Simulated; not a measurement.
SiH₄: geometry relaxation

System: SiH₄.
Method: RKS PBE0-D4/def2-TZVP.

Figures and captions count atoms from 1; the log counts them from 0 in places.

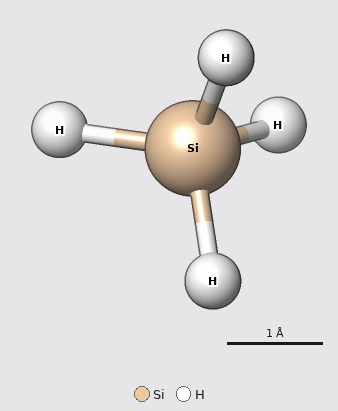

*The structure as given in the input (ball-and-stick view, seen at a tilt).*

Bond lengths as drawn: H–Si 1.48 to 1.49 Å.

Input file
```yaml
crystal:
  periodic: [false, false, false]
  atoms:
    - {symbol: Si, position_ang: [-0.660885, -1.978356, -1.629593]}
    - {symbol: H, position_ang: [-0.769498, -0.503313, -1.754605]}
    - {symbol: H, position_ang: [0.633499, -2.355288, -1.013363]}
    - {symbol: H, position_ang: [-0.722723, -2.563827, -2.997832]}
    - {symbol: H, position_ang: [-1.794838, -2.512565, -0.837310]}
basis:
  gaussian: {orbitals: def2-TZVP}
hamiltonian: {xc: pbe0, dispersion: d4}
relax: {f_tol: 0.005, max_steps: 200}
```

Command:
```bash
dft run in.yaml --threads 4 --pin off --events-out ev --progress --plain --max-ram 46080MiB --backend cpu
```

Output
```
Functional definition: PBE0
  name "PBE0"
  cite "Adamo & Barone, J. Chem. Phys. 110, 6158 (1999) doi:10.1063/1.478522"
  cite "Perdew, Burke & Ernzerhof, Phys. Rev. Lett. 77, 3865 (1996) doi:10.1103/PhysRevLett.77.3865"
  parent pbe
  parameter a = 0.25
  parameter kappa = 0.804
  parameter beta = 0.06672455060314922
  exchange = (1 - a)*pbe_x(kappa = kappa, mu = beta*pi^2/3) + a*exact_x
  correlation = pbe_c(beta = beta)
444 factors; their error is unknown
mean field evaluation 1: about -7938.7841 eV, gradient 8.5e0 eV
mean field evaluation 2: about -7939.0034 eV, gradient 3.9e0 eV
mean field evaluation 4: about -7939.0484 eV, gradient 8.0e-2 eV
mean field evaluation 8: about -7939.0818 eV, gradient 7.3e-4 eV
mean field -7939.08179378 eV, -291.7558746186 hartree, gradient 1.5e-5 eV, S^2 0.000000; 0 other end points of the search recorded, 0 dependent functions left out
the calculation of the forces begins
reference -7939.08182051 eV, -291.7558756009 hartree; 9, 9 occupied and 52, 52 virtual orbitals, 444 factors
relax step   1: F+E_penalty+E_count = -7939.11637579 eV  Δ(F+E_penalty+E_count) = +0.000e0 eV  max|allowed force component| = 2.980e-1 eV/Å  Δτ_max = 0.0000 Å  (18 SCF iters, accepted)
these checks for a lower state are left out or cut short: starts, cluster_reference, orbital_swaps, neighbouring_geometries, increment
444 factors; their error is unknown
mean field evaluation 16: about -7939.0852 eV, gradient 2.9e-5 eV
mean field -7939.08517003 eV, -291.7559986935 hartree, gradient 2.9e-5 eV, S^2 0.000000; 0 other end points of the search recorded, 0 dependent functions left out
the calculation of the forces begins
reference -7939.08519675 eV, -291.7559996754 hartree; 9, 9 occupied and 52, 52 virtual orbitals, 444 factors
relax step   2: F+E_penalty+E_count = -7939.11975197 eV  Δ(F+E_penalty+E_count) = -3.376e-3 eV  max|allowed force component| = 3.804e-2 eV/Å  Δτ_max = 0.0206 Å  (19 SCF iters, accepted)
these checks for a lower state are left out or cut short: starts, cluster_reference, orbital_swaps, neighbouring_geometries, increment
444 factors; their error is unknown
mean field -7939.08539399 eV, -291.7560069238 hartree, gradient 1.7e-5 eV, S^2 0.000000; 0 other end points of the search recorded, 0 dependent functions left out
the calculation of the forces begins
reference -7939.08542072 eV, -291.7560079059 hartree; 9, 9 occupied and 52, 52 virtual orbitals, 444 factors
relax step   3: F+E_penalty+E_count = -7939.11997541 eV  Δ(F+E_penalty+E_count) = -2.234e-4 eV  max|allowed force component| = 3.864e-4 eV/Å  Δτ_max = 0.0051 Å  (17 SCF iters, accepted)
444 factors; their error is unknown
mean field evaluation 32: about -7939.0854 eV, gradient 4.6e-4 eV
```

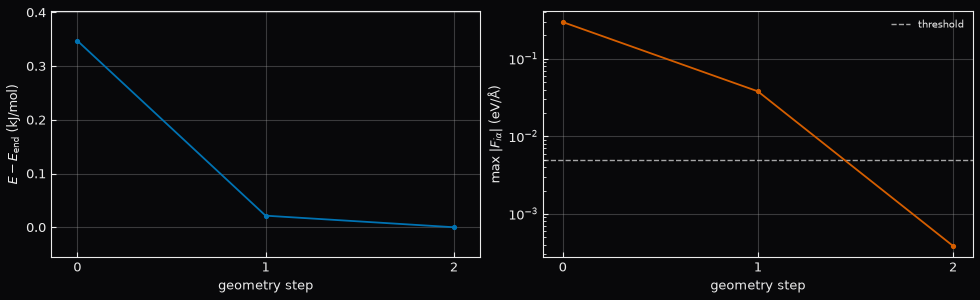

*Progress of the relaxation, step by step (the first geometry is step 0 here and step 1 in the log).*

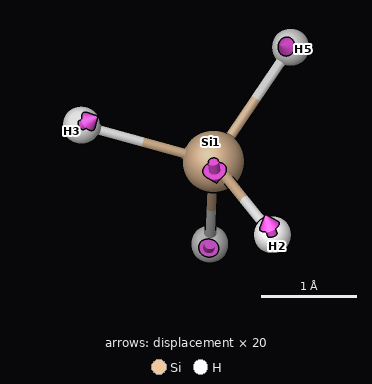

*The starting structure with the displacements as pink arrows, magnified 20 times (ball-and-stick view, seen at a tilt). The two geometries are laid on each other by the best rigid fit.*

Si1 moves most after the best rigid fit: 0.018 Å. Largest moves by element: Si 0.018 Å, H 0.014 Å. Distances before and after: Si1–H4 1.490 → 1.485 Å. After 2 geometry steps the energy has fallen by 0.35 kJ/mol. The largest force component goes from 0.3 to 0.00039 eV/Å. (Atoms are counted from 1 in the order of the input.)

```
mean field -7939.08539399 eV, -291.7560069238 hartree, gradient 1.7e-5 eV, S^2 0.000000; 1 other end points of the search recorded, 0 dependent functions left out
the calculation of the forces begins
reference -7939.08542072 eV, -291.7560079059 hartree; 9, 9 occupied and 52, 52 virtual orbitals, 444 factors
Total energy: -7939.12000214 eV, -291.7572787497 hartree
Atom 0 at    -0.662895    -1.982686    -1.646597 Å, force     0.000003     0.000152     0.000225 eV/Å
Atom 1 at    -0.766816    -0.504615    -1.741177 Å, force    -0.000062     0.000035    -0.000369 eV/Å
Atom 2 at     0.625657    -2.348115    -1.005894 Å, force     0.000343    -0.000225    -0.000127 eV/Å
Atom 3 at    -0.723109    -2.571351    -3.008344 Å, force     0.000006     0.000252     0.000386 eV/Å
Atom 4 at    -1.787282    -2.506582    -0.830692 Å, force    -0.000291    -0.000214    -0.000115 eV/Å
Dipole moment:    -0.000006    -0.000017    -0.000056 e Å
```

Trajectory as extended XYZ (Å, eV, eV/Å), 3 frames, from step=1 to step=3
```
5
Properties=species:S:1:pos:R:3:forces:R:3 step=1 energy=-7939.11638
Si   -0.6609   -1.9784   -1.6296   -0.0373  -0.0665  -0.2980
H    -0.7695   -0.5033   -1.7546    0.0132   0.0119   0.0827
H     0.6335   -2.3553   -1.0134    0.0090   0.0248   0.0777
H    -0.7227   -2.5638   -2.9978    0.0059   0.0100   0.0630
H    -1.7948   -2.5126   -0.8373    0.0093   0.0199   0.0746
5
Properties=species:S:1:pos:R:3:forces:R:3 step=2 energy=-7939.11975
Si   -0.6632   -1.9836   -1.6494   -0.0018   0.0064  -0.0014
H    -0.7662   -0.5048   -1.7374   -0.0024  -0.0045  -0.0195
H     0.6232   -2.3461   -1.0041    0.0166  -0.0114  -0.0084
H    -0.7232   -2.5741   -3.0127    0.0010   0.0204   0.0380
H    -1.7850   -2.5047   -0.8291   -0.0133  -0.0109  -0.0087
5
Properties=species:S:1:pos:R:3:forces:R:3 step=3 energy=-7939.11997
Si   -0.6629   -1.9827   -1.6466    0.0000   0.0002   0.0002
H    -0.7668   -0.5046   -1.7412   -0.0001   0.0000  -0.0004
H     0.6257   -2.3481   -1.0059    0.0003  -0.0002  -0.0001
H    -0.7231   -2.5714   -3.0083    0.0000   0.0003   0.0004
H    -1.7873   -2.5066   -0.8307   -0.0003  -0.0002  -0.0001
```

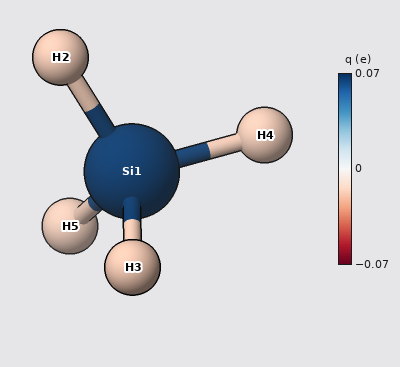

*Mulliken charges, as the colour of each atom (ball-and-stick view, seen at a tilt; atoms are numbered from 1 in the order of the input; Mulliken charges depend strongly on the basis).*

By element: Si +0.07 and H −0.02 e.

Summary

| quantity | value |
| --- | --- |
| outcome | converged |
| total energy | −7939.1200 eV |
| mean-field energy | −7939.0854 eV |
| dispersion energy | −0.0346 eV |
| SCF solution under orbital rotations | stable |
| largest force (length of the vector) at the end | under 0.001 eV/Å |
| dipole moment | 0.00 D |
| hardware | 4 CPU threads, shared host |
| wall time | 1.1 s (CPU time 2 s) |
| peak memory | 0.76 GiB |

Hardware: 4 threads of AMD EPYC 7R13. The machine was shared, and the program was a development build.
